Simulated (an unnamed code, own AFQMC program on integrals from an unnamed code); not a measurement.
**CH₂N (doublet): quantum Monte Carlo beside coupled cluster at distance N1–C2 = 1.286 Å, cc-pVDZ**

How near does AFQMC come to the top of the ladder for CH₂N (doublet)?

Program: unnamed code, Gaussian basis, and an in-house AFQMC program on its integrals; all values are calculated. Level of theory: cc-pVDZ, frozen cores. These are calculated values, not measurements.

The runs, in order: PBE (unrestricted); r2SCAN (unrestricted); PBE0 (unrestricted); B3LYP (unrestricted); wB97M-V (unrestricted); B2PLYP (unrestricted); CCSD(T) on UHF; CCSDT(Q) on UHF; Phaseless AFQMC, CISD trial on UHF; Phaseless AFQMC, single-determinant trial on UHF; Free-projection AFQMC, CISD trial on UHF.

2 further runs of the same task are left out: 1 for a known fault of the program, 1 that didn't finish.

## Step 1: The system

The geometry derives from a PBE0/def2-TZVP stationary point (not a proven minimum). One bond is set to the value named and the two fragments are kept rigid.

4 atoms, charge 0, spin multiplicity 2.

Atoms are counted from 1 here; the program's logs count them from 0.

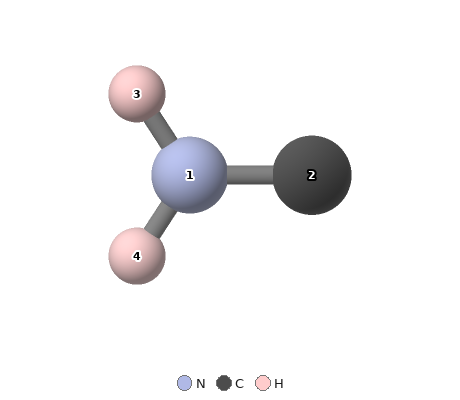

The geometry (nitrogen light blue, carbon dark grey, hydrogen pink); atoms are numbered from 1 in the order of the file.

## Step 2: PBE (unrestricted)

File in.yaml:

```yaml
crystal:
  periodic: [false, false, false]
  atoms:
    - {symbol: N, position_ang: [0.000000, 0.000000, 0.510827]}
    - {symbol: C, position_ang: [0.000000, 0.000000, -0.774802]}
    - {symbol: H, position_ang: [0.000000, 0.856858, 1.066986]}
    - {symbol: H, position_ang: [0.000000, -0.856858, 1.066986]}
basis:
  gaussian: {orbitals: cc-pVDZ}
magnetization: {spin_polarized: true, initial_magnetization: 1}
hamiltonian: {xc: {name: PBE}}
output: {orbitals: {seedname: orbitals}}
```

Command:

```bash
$ dft run in.yaml --threads 1 --pin off --events-out ev --progress --plain --max-ram 1382MiB
```

Log:

```text
Functional definition: PBE
  name "PBE"
  cite "Perdew, Burke & Ernzerhof, Phys. Rev. Lett. 77, 3865 (1996) doi:10.1103/PhysRevLett.77.3865"
  parent pbe
  parameter kappa = 0.804
  parameter beta = 0.06672455060314922
  exchange = pbe_x(kappa = kappa, mu = beta*pi^2/3)
  correlation = pbe_c(beta = beta)
494 factors; their error is unknown
mean field evaluation 1: about -2549.0557 eV, gradient 3.0e1 eV
mean field evaluation 2: about -2544.3815 eV, gradient 4.4e1 eV
mean field evaluation 4: about -2552.9041 eV, gradient 1.5e0 eV
mean field evaluation 8: about -2552.9195 eV, gradient 4.5e-2 eV
mean field evaluation 16: about -2552.9027 eV, gradient 8.4e-5 eV
mean field -2552.90267169 eV, -93.8174427651 hartree, gradient 8.4e-5 eV, S^2 0.754104; 0 other end points of the search recorded, 0 dependent functions left out
reference -2552.90269330 eV, -93.8174435591 hartree; 8, 7 occupied and 30, 31 virtual orbitals, 494 factors
Total energy: -2552.90269330 eV, -93.8174435591 hartree
```

Wall time 0.69 s (1 thread of Arm Neoverse V1, shared host).

From the report: ⟨S²⟩ of the determinant 0.754 (pure doublet: 0.75).

## Step 3: r2SCAN (unrestricted)

Edit in.yaml of step 2 so:

```diff
@@ -10,3 +10,2 @@
 magnetization: {spin_polarized: true, initial_magnetization: 1}
-hamiltonian: {xc: {name: PBE}}
-output: {orbitals: {seedname: orbitals}}
+hamiltonian: {xc: {name: r2SCAN}}
```

Same command.

Log:

```text
Functional definition: r2SCAN
  name "r2SCAN"
  cite "Furness, Kaplan, Ning, Perdew & Sun, J. Phys. Chem. Lett. 11, 8208 (2020) doi:10.1021/acs.jpclett.0c02405"
  cite "Furness, Kaplan, Ning, Perdew & Sun, J. Phys. Chem. Lett. 11, 9248 (2020) doi:10.1021/acs.jpclett.0c03077"
  parent r2scan
  parameter k0 = 0.174
  parameter k1 = 0.065
  parameter a1 = 4.9479
  exchange = r2scan_x(k0 = k0, k1 = k1, a1 = a1)
  correlation = r2scan_c
494 factors; their error is unknown
mean field evaluation 1: about -2551.6266 eV, gradient 2.7e1 eV
mean field evaluation 2: about -2549.4875 eV, gradient 3.5e1 eV
mean field evaluation 4: about -2554.7219 eV, gradient 1.1e0 eV
mean field evaluation 8: about -2554.7128 eV, gradient 1.1e-1 eV
mean field evaluation 16: about -2554.7129 eV, gradient 5.1e-5 eV
mean field -2554.71292575 eV, -93.8839683747 hartree, gradient 5.1e-5 eV, S^2 0.755917; 0 other end points of the search recorded, 0 dependent functions left out
reference -2554.71293237 eV, -93.8839686179 hartree; 8, 7 occupied and 30, 31 virtual orbitals, 494 factors
Total energy: -2554.71293237 eV, -93.8839686179 hartree
```

Run time: 1.6 s. Hardware: 1 thread of Arm Neoverse V1, shared host.

From the report: ⟨S²⟩ of the determinant 0.756 (pure doublet: 0.75).

## Step 4: PBE0 (unrestricted)

Edit in.yaml of step 3 so:

```diff
@@ -10,2 +10,3 @@
 magnetization: {spin_polarized: true, initial_magnetization: 1}
-hamiltonian: {xc: {name: r2SCAN}}
+hamiltonian: {xc: {name: PBE0}}
+output: {orbitals: {seedname: orbitals}}
```

Same command.

Log:

```text
Functional definition: PBE0
  name "PBE0"
  cite "Adamo & Barone, J. Chem. Phys. 110, 6158 (1999) doi:10.1063/1.478522"
  cite "Perdew, Burke & Ernzerhof, Phys. Rev. Lett. 77, 3865 (1996) doi:10.1103/PhysRevLett.77.3865"
  parent pbe
  parameter a = 0.25
  parameter kappa = 0.804
  parameter beta = 0.06672455060314922
  exchange = (1 - a)*pbe_x(kappa = kappa, mu = beta*pi^2/3) + a*exact_x
  correlation = pbe_c(beta = beta)
356 factors; integrals over basis functions are off by at most 1.3e-3 eV
mean field evaluation 1: about -2550.7985 eV, gradient 2.3e1 eV
mean field evaluation 2: about -2550.5085 eV, gradient 2.5e1 eV
mean field evaluation 4: about -2553.1245 eV, gradient 7.3e-1 eV
mean field evaluation 8: about -2553.1285 eV, gradient 1.9e-2 eV
mean field evaluation 16: about -2553.1285 eV, gradient 1.3e-5 eV
mean field -2553.12852080 eV, -93.8257425667 hartree, gradient 1.3e-5 eV, S^2 0.755534; 0 other end points of the search recorded, 0 dependent functions left out
reference -2553.12853777 eV, -93.8257431903 hartree; 8, 7 occupied and 30, 31 virtual orbitals, 356 factors
Total energy: -2553.12853777 eV, -93.8257431903 hartree
```

Wall time 0.72 s (1 thread of Arm Neoverse V1, shared host).

From the report: ⟨S²⟩ of the determinant 0.756 (pure doublet: 0.75).

## Step 5: B3LYP (unrestricted)

Edit in.yaml of step 4 so:

```diff
@@ -10,3 +10,2 @@
 magnetization: {spin_polarized: true, initial_magnetization: 1}
-hamiltonian: {xc: {name: PBE0}}
-output: {orbitals: {seedname: orbitals}}
+hamiltonian: {xc: {name: B3LYP}}
```

Launched as before.

Log, cut to the lines that bear on the results:

```text
Functional definition: B3LYP
  name "B3LYP"
  cite "Stephens, Devlin, Chabalowski & Frisch, J. Phys. Chem. 98, 11623 (1994) doi:10.1021/j100096a001"
  cite "Becke, Phys. Rev. A 38, 3098 (1988) doi:10.1103/PhysRevA.38.3098"
  cite "Lee, Yang & Parr, Phys. Rev. B 37, 785 (1988) doi:10.1103/PhysRevB.37.785"
  cite "Vosko, Wilk & Nusair, Can. J. Phys. 58, 1200 (1980) doi:10.1139/p80-159"
[...]
356 factors; integrals over basis functions are off by at most 1.3e-3 eV
[...]
mean field -2556.22261139 eV, -93.9394482987 hartree, gradient 8.2e-5 eV, S^2 0.754379; 0 other end points of the search recorded, 0 dependent functions left out
reference -2556.22276628 eV, -93.9394539907 hartree; 8, 7 occupied and 30, 31 virtual orbitals, 356 factors
Total energy: -2556.22276628 eV, -93.9394539907 hartree
```

Run time: 0.69 s. Hardware: 1 thread of Arm Neoverse V1, shared host.

From the report: ⟨S²⟩ of the determinant 0.754 (pure doublet: 0.75).

## Step 6: wB97M-V (unrestricted)

Edit in.yaml of step 5 so:

```diff
@@ -10,2 +10,3 @@
 magnetization: {spin_polarized: true, initial_magnetization: 1}
-hamiltonian: {xc: {name: B3LYP}}
+hamiltonian: {xc: {name: wB97M-V}}
+output: {orbitals: {seedname: orbitals}}
```

Launched as before.

Log, cut to the lines that bear on the results:

```text
Functional definition: wB97M-V
  name "wB97M-V"
  cite "Mardirossian & Head-Gordon, J. Chem. Phys. 144, 214110 (2016) doi:10.1063/1.4952647"
  cite "Becke, J. Chem. Phys. 107, 8554 (1997) doi:10.1063/1.475007"
  cite "Vydrov & Van Voorhis, J. Chem. Phys. 133, 244103 (2010) doi:10.1063/1.3521275"
  # Of w^i u^j: cxij and so on, Table III.
[...]
  gx(w, u) = 1 - cx + cx01*u + cx10*w
  gss(w, u) = css00 + css04*u^4 + css10*w + css20*w^2 + css43*w^4*u^3
  gos(w, u) = cos00 + cos10*w + (cos20 + cos21*u)*w^2 + (cos60 + cos61*u)*w^6
[...]
      + integral(e_c_pw_mod_opposite_spin*gos(b97_w_opposite, b97_u_opposite)) + vv10(b, c)
356 factors; integrals over basis functions are off by at most 1.3e-3 eV
109 factors; integrals over basis functions are off by at most 1.3e-5 eV
[...]
mean field -2555.09373172 eV, -93.8979627359 hartree, gradient 3.2e-5 eV, S^2 0.754156; 0 other end points of the search recorded, 0 dependent functions left out
reference -2555.09375585 eV, -93.8979636227 hartree; 8, 7 occupied and 30, 31 virtual orbitals, 356 factors
Total energy: -2555.09375585 eV, -93.8979636227 hartree
```

Run time: 2.7 s. Hardware: 1 thread of Arm Neoverse V1, shared host.

From the report: ⟨S²⟩ of the determinant 0.754 (pure doublet: 0.75).

## Step 7: B2PLYP (unrestricted)

Edit in.yaml of step 6 so:

```diff
@@ -10,3 +10,3 @@
 magnetization: {spin_polarized: true, initial_magnetization: 1}
-hamiltonian: {xc: {name: wB97M-V}}
-output: {orbitals: {seedname: orbitals}}
+hamiltonian: {xc: {name: B2PLYP}}
+correlation: {electrons: outside_noble_gas}
```

The command is unchanged.

Log, cut to the lines that bear on the results:

```text
Functional definition: B2PLYP
  name "B2PLYP"
  cite "Grimme, J. Chem. Phys. 124, 034108 (2006) doi:10.1063/1.2148954"
  cite "Becke, Phys. Rev. A 38, 3098 (1988) doi:10.1103/PhysRevA.38.3098"
  cite "Lee, Yang & Parr, Phys. Rev. B 37, 785 (1988) doi:10.1103/PhysRevB.37.785"
[...]
356 factors; integrals over basis functions are off by at most 1.3e-3 eV
[...]
mean field -2551.17844719 eV, -93.7540786834 hartree, gradient 1.3e-6 eV, S^2 0.757330; 0 other end points of the search recorded, 0 dependent functions left out
2 core orbitals not correlated: weight in the atoms' cores, before any rotation towards them, 1.000 or more for the frozen orbitals, at most 0.000 for the correlated occupied ones
reference -2551.17854769 eV, -93.7540823766 hartree; 6, 5 occupied and 30, 31 virtual orbitals, 356 factors
second order -8.69405203 eV of doubles, -0.00000000 eV of singles
Total energy: -2553.52594174 eV, -93.8403475167 hartree
```

Run time: 0.87 s. Hardware: 1 thread of Arm Neoverse V1, shared host.

From the report: ⟨S²⟩ of the determinant 0.757 (pure doublet: 0.75).

## Step 8: CCSD(T) on UHF

Edit in.yaml of step 7 so:

```diff
@@ -10,3 +10,2 @@
 magnetization: {spin_polarized: true, initial_magnetization: 1}
-hamiltonian: {xc: {name: B2PLYP}}
-correlation: {electrons: outside_noble_gas}
+correlation: {method: ccsd_t, electrons: outside_noble_gas, hamiltonian_folder: ham}
```

Same command.

Log, cut to the lines that bear on the results:

```text
Functional definition: HF
  name "HF"
  cite "Fock, Z. Phys. 61, 126 (1930) doi:10.1007/BF01340294"
  parent pbe
[...]
356 factors; integrals over basis functions are off by at most 1.3e-3 eV
[...]
mean field -2541.30134745 eV, -93.3911019628 hartree, gradient 7.8e-6 eV, S^2 0.765229; 1 other end points of the search recorded, 0 dependent functions left out
determinant -2541.30134745 eV, -93.3911019628 hartree, with singles and doubles -2549.02825206 eV, -93.6750604698 hartree
determinant -2539.08181010 eV, -93.3095354697 hartree, with singles and doubles -2546.65781204 eV, -93.5879484060 hartree
2 core orbitals not correlated: weight in the atoms' cores, before any rotation towards them, 1.000 or more for the frozen orbitals, at most 0.000 for the correlated occupied ones
reference -2541.30134745 eV, -93.3911019628 hartree; 6, 5 occupied and 30, 31 virtual orbitals, 356 factors
second order -7.00989054 eV of doubles, -0.00000000 eV of singles
cycle   1  -7.72691584 eV  change   -1.1e-5 eV  update   7.0e-4
[...]
cycle   6  -7.72719460 eV  change   -7.7e-6 eV  update   4.3e-6
perturbative correction -0.23244492 eV, -0.0085421933 hartree
Total energy: -2549.26098697 eV, -93.6836133201 hartree
```

It took 1.1 s on 1 thread of Arm Neoverse V1, shared host.

From the report: ⟨S²⟩ of the determinant 0.765 (pure doublet: 0.75); correlation -7.9596 eV; T1 0.018; largest double amplitude 0.08.

This run also writes the integrals to the folder ham.

(Part 1 of 2 ends here.)
